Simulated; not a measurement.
# WS₂O₂ (charge −2): geometry relaxation

System: WS₂O₂, charge −2.
Method: RKS PBE-D4/def2-SVPD.

The geometry: GFN2-xTB (ALPB water) start.

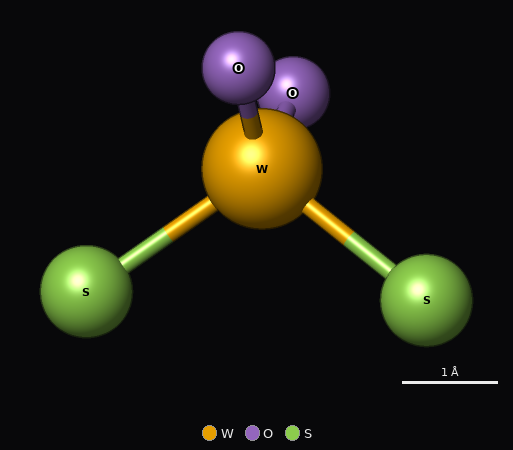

Figure 1. The starting structure (ball-and-stick view, seen at a tilt). Sticks mark near contacts.

## Input
```yaml
crystal:
  periodic: [false, false, false]
  atoms:
    - {symbol: W, position_ang: [0.134210, -0.000490, 0.094480]}
    - {symbol: O, position_ang: [0.060720, -0.016930, 1.831850]}
    - {symbol: O, position_ang: [1.739340, 0.009510, -0.574150]}
    - {symbol: S, position_ang: [-0.969310, 1.831840, -0.660560]}
    - {symbol: S, position_ang: [-0.964960, -1.823930, -0.691620]}
basis:
  gaussian: {orbitals: def2-SVPD}
total_charge: -2
hamiltonian: {xc: pbe, dispersion: d4}
scf: {lower_state_search: "off"}
output: {orbitals: {seedname: orbitals}}
relax: {f_tol: 0.02, max_steps: 100}
```

Run on 4 threads of Arm Neoverse V1, 95 GiB of memory available, shared host.

Command:
```bash
dft run in.yaml --threads 4 --pin off --events-out ev --progress --plain --max-ram 3916MiB
```

## Output
```
Functional definition: PBE
  name "PBE"
  cite "Perdew, Burke & Ernzerhof, Phys. Rev. Lett. 77, 3865 (1996) doi:10.1103/PhysRevLett.77.3865"
  parent pbe
  parameter kappa = 0.804
  parameter beta = 0.06672455060314922
  exchange = pbe_x(kappa = kappa, mu = beta*pi^2/3)
  correlation = pbe_c(beta = beta)
these checks for a lower state are left out or cut short: stability, starts, cluster_reference, orbital_swaps, neighbouring_geometries, increment
1226 factors; their error is unknown
mean field evaluation 1: about -27562.8920 eV, gradient 6.7e1 eV
mean field evaluation 2: about -27358.6642 eV, gradient 2.8e2 eV
mean field evaluation 4: about -27566.5076 eV, gradient 5.9e1 eV
mean field evaluation 8: about -27575.5462 eV, gradient 6.7e-1 eV
mean field evaluation 16: about -27575.5005 eV, gradient 3.4e-4 eV
mean field -27575.50051646 eV, -1013.3809526342 hartree, gradient 8.4e-7 eV, S^2 0.000000; 0 other end points of the search recorded, 0 dependent functions left out
the calculation of the forces begins
reference -27575.50055570 eV, -1013.3809540762 hartree; 32, 32 occupied and 103, 103 virtual orbitals, 1226 factors
relax step   1: F+E_penalty+E_count = -27575.74968139 eV  Δ(F+E_penalty+E_count) = +0.000e0 eV  max|allowed force component| = 2.368e0 eV/Å  Δτ_max = 0.0000 Å  (22 SCF iters, accepted)
these checks for a lower state are left out or cut short: stability, starts, cluster_reference, orbital_swaps, neighbouring_geometries, increment
1226 factors; their error is unknown
mean field evaluation 32: about -27575.6657 eV, gradient 3.9e-4 eV
mean field -27575.66573678 eV, -1013.3870243693 hartree, gradient 1.2e-6 eV, S^2 0.000000; 0 other end points of the search recorded, 0 dependent functions left out
the calculation of the forces begins
reference -27575.66577581 eV, -1013.3870258033 hartree; 32, 32 occupied and 103, 103 virtual orbitals, 1226 factors
relax step   2: F+E_penalty+E_count = -27575.90528468 eV  Δ(F+E_penalty+E_count) = -1.556e-1 eV  max|allowed force component| = 4.085e-1 eV/Å  Δτ_max = 0.1248 Å  (34 SCF iters, accepted)
these checks for a lower state are left out or cut short: stability, starts, cluster_reference, orbital_swaps, neighbouring_geometries, increment
1226 factors; their error is unknown
mean field -27575.67873253 eV, -1013.3875019540 hartree, gradient 2.7e-6 eV, S^2 0.000000; 0 other end points of the search recorded, 0 dependent functions left out
the calculation of the forces begins
reference -27575.67877149 eV, -1013.3875033857 hartree; 32, 32 occupied and 103, 103 virtual orbitals, 1226 factors
relax step   3: F+E_penalty+E_count = -27575.92084495 eV  Δ(F+E_penalty+E_count) = -1.556e-2 eV  max|allowed force component| = 7.861e-2 eV/Å  Δτ_max = 0.0451 Å  (29 SCF iters, accepted)
these checks for a lower state are left out or cut short: stability, starts, cluster_reference, orbital_swaps, neighbouring_geometries, increment
1226 factors; their error is unknown
mean field -27575.67856256 eV, -1013.3874957077 hartree, gradient 1.6e-6 eV, S^2 0.000000; 0 other end points of the search recorded, 0 dependent functions left out
the calculation of the forces begins
reference -27575.67860149 eV, -1013.3874971385 hartree; 32, 32 occupied and 103, 103 virtual orbitals, 1226 factors
relax step   4: F+E_penalty+E_count = -27575.92083516 eV  Δ(F+E_penalty+E_count) = +9.794e-6 eV  max|allowed force component| = 3.462e-2 eV/Å  Δτ_max = 0.0128 Å  (24 SCF iters, rejected (line search))
these checks for a lower state are left out or cut short: stability, starts, cluster_reference, orbital_swaps, neighbouring_geometries, increment
1226 factors; their error is unknown
mean field -27575.67888405 eV, -1013.3875075224 hartree, gradient 1.1e-6 eV, S^2 0.000000; 0 other end points of the search recorded, 0 dependent functions left out
the calculation of the forces begins
reference -27575.67892299 eV, -1013.3875089534 hartree; 32, 32 occupied and 103, 103 virtual orbitals, 1226 factors
relax step   5: F+E_penalty+E_count = -27575.92111493 eV  Δ(F+E_penalty+E_count) = -2.700e-4 eV  max|allowed force component| = 2.533e-3 eV/Å  Δτ_max = 0.0049 Å  (25 SCF iters, accepted)
```

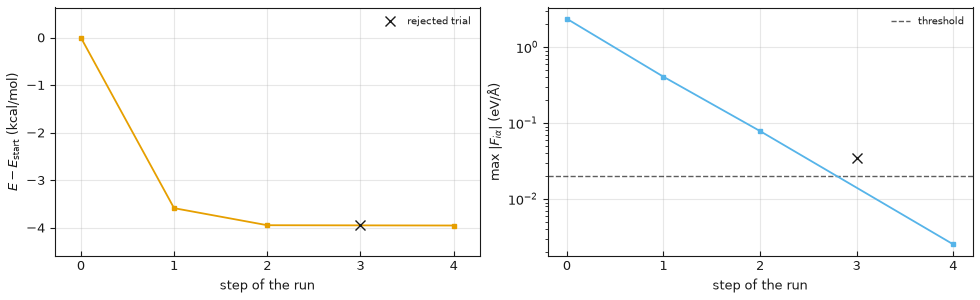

Figure 2. Progress of the relaxation, step by step (the first geometry is step 0 here and step 1 in the log).

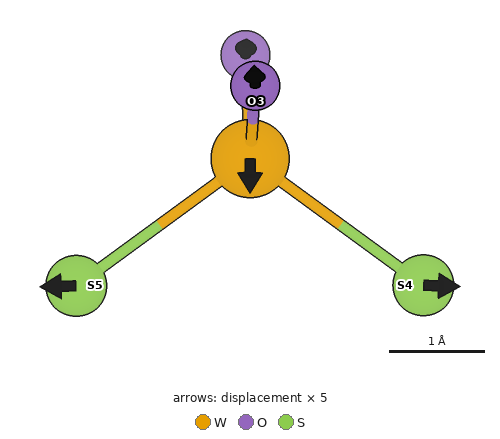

Figure 3. The starting structure with the displacements as black arrows, magnified 5 times (ball-and-stick view, seen on its broad side). The two geometries are laid on each other by the best rigid fit. S4 moves most after the best rigid fit: 0.080 Å. By element the largest moves are S 0.080 Å, W 0.076 Å, O 0.054 Å. Among the contacts that change: W1–O2 1.739 → 1.775 Å, W1–S4 2.268 → 2.292 Å. Among the angles that change: O2–W1–O3 115.0° → 107.5°, S4–W1–S5 107.3° → 112.6°. Over 4 geometry steps the energy falls by 3.95 kcal/mol. Largest force component: 2.4 eV/Å at the start, 0.0025 eV/Å at the end. The line search rejected the trial step at point 3 (counted from 0) and went back. (Atoms are counted from 1 in the order of the input.)

```
Total energy: -27575.92115387 eV, -1013.3964107739 hartree
Atom 0 at     0.072508    -0.000271     0.050645 Å, force     0.002533    -0.001119     0.001685 eV/Å
Atom 1 at     0.113942    -0.016097     1.825113 Å, force     0.000812     0.000826    -0.002154 eV/Å
Atom 2 at     1.752773     0.007712    -0.521498 Å, force    -0.001711    -0.000125     0.001536 eV/Å
Atom 3 at    -0.972880     1.911467    -0.660377 Å, force    -0.000969     0.000766    -0.000217 eV/Å
Atom 4 at    -0.966344    -1.902811    -0.693883 Å, force    -0.000664    -0.000348    -0.000851 eV/Å
Dipole moment:     0.428389    -0.001834     0.299172 e Å
Checks for a lower state left out: stability, starts, cluster_reference, orbital_swaps, neighbouring_geometries, increment
```

## Trajectory as extended XYZ (Å, eV, eV/Å), 5 frames, from step=1 to step=5
```
5
Properties=species:S:1:pos:R:3:forces:R:3 step=1 energy=-27575.74968
W     0.1342   -0.0005    0.0945   -2.3684  -0.0056  -1.6594
O     0.0607   -0.0169    1.8318    0.5131  -0.0134   2.0160
O     1.7393    0.0095   -0.5742    2.0734   0.0017  -0.2112
S    -0.9693    1.8318   -0.6606   -0.1170   0.5462  -0.0687
S    -0.9650   -1.8239   -0.6916   -0.1012  -0.5290  -0.0768
5
Properties=species:S:1:pos:R:3:forces:R:3 step=2 energy=-27575.90529
W     0.0529    0.0000    0.0362    0.4085  -0.0070   0.2936
O     0.1177   -0.0132    1.8164   -0.1167  -0.0058  -0.3809
O     1.7472    0.0045   -0.5146   -0.3999   0.0114   0.0182
S    -0.9635    1.9561   -0.6502    0.0592  -0.2946   0.0258
S    -0.9543   -1.9474   -0.6878    0.0489   0.2959   0.0433
5
Properties=species:S:1:pos:R:3:forces:R:3 step=3 energy=-27575.92085
W     0.0738   -0.0009    0.0518   -0.0786   0.0111  -0.0627
O     0.1123   -0.0194    1.8255    0.0183   0.0105   0.0256
O     1.7523    0.0123   -0.5233    0.0261  -0.0190   0.0111
S    -0.9703    1.9132   -0.6623    0.0095  -0.0344   0.0210
S    -0.9680   -1.9052   -0.6917    0.0247   0.0319   0.0050
5
Properties=species:S:1:pos:R:3:forces:R:3 step=4 energy=-27575.92084 accepted=F
W     0.0729    0.0014    0.0508   -0.0182  -0.0344  -0.0146
O     0.1147   -0.0113    1.8248   -0.0008  -0.0110   0.0214
O     1.7529   -0.0002   -0.5207    0.0176   0.0346  -0.0074
S    -0.9771    1.9115   -0.6576    0.0129   0.0092  -0.0119
S    -0.9633   -1.9013   -0.6973   -0.0115   0.0015   0.0126
5
Properties=species:S:1:pos:R:3:forces:R:3 step=5 energy=-27575.92112
W     0.0725   -0.0003    0.0506    0.0025  -0.0011   0.0017
O     0.1139   -0.0161    1.8251    0.0008   0.0008  -0.0022
O     1.7528    0.0077   -0.5215   -0.0017  -0.0001   0.0015
S    -0.9729    1.9115   -0.6604   -0.0010   0.0008  -0.0002
S    -0.9663   -1.9028   -0.6939   -0.0007  -0.0003  -0.0009
```

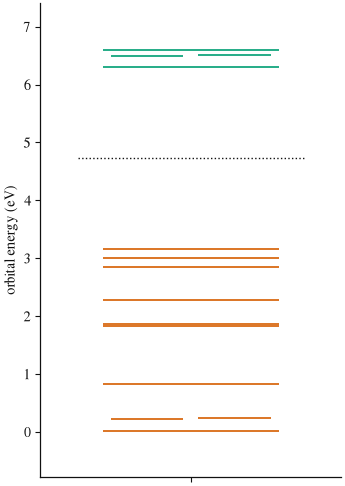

Figure 4. Orbital energies near the frontier; the dotted line parts filled from empty levels, and levels within 0.02 eV of each other stand side by side. Highest filled 3.17 eV, lowest empty 6.30 eV, 3.13 eV apart.

## Summary

- outcome: converged
- total energy: −27575.9212 eV
- mean-field energy: −27575.6789 eV
- dispersion energy: −0.2422 eV
- HOMO: 3.17 eV
- LUMO: 6.30 eV
- largest force (length of the vector) at the end: 0.003 eV/Å
- wall time: 6.5 s (CPU time 23 s)
- peak memory: 0.19 GiB

## Notes

A multiply charged ion in the gas phase: its levels are not those in solution or in a crystal. The highest filled orbital lies above zero: either the extra electron isn't bound at this level, or the self-interaction error of the functional lifts the level.
